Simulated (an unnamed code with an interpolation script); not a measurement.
# What G₀W₀ does to the density of states of CdS

Greenockite (CdS) in the hexagonal space group P6₃mc; a = 4.150 Å and c = 6.737 Å. LDA levels and G₀W₀ quasiparticle levels, both computed with an electronic-structure code and interpolated to a dense mesh through Wannier functions; each level is drawn as a Gaussian (σ = 0.27 eV), and only the bands next to the gap are shown, the empty ones as far up as the interpolation can be trusted.

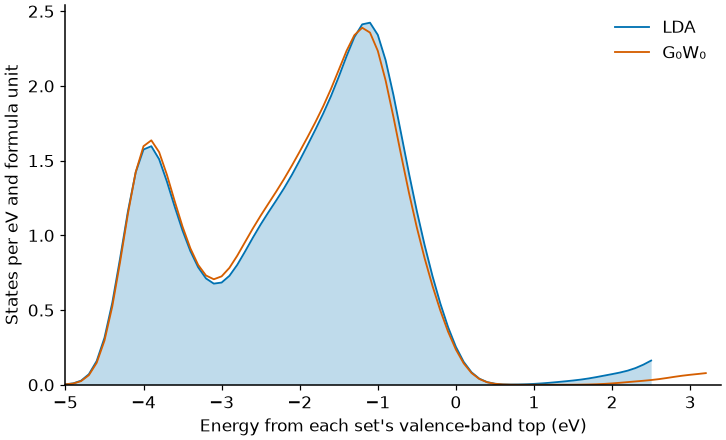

The quasiparticle correction widens the gap from 0.92 to 1.89 eV. The filled bands in the plot are 4.41 eV wide in LDA and 4.39 eV in G₀W₀. Basis and mesh are finite, so the G₀W₀ gap isn't fully converged. It also depends on the LDA levels that it starts from.

Wall times in the study that this comes from, which may hold more runs than are used here (LDA, CdS, 4 atoms, k-mesh 6×6×4, cutoff 420 eV), all on 1 × NVIDIA GB200 (shared by up to 2 runs) with 16 threads of Arm Neoverse V2, shared host:

| run | empty bands | screening cutoff | frequencies | wall time |
| --- | --- | --- | --- | --- |
| SCF and Wannier overlaps | – | – | – | 12 s |
| G0W0 | 461 | 160 eV | contour deformation | 28 s |
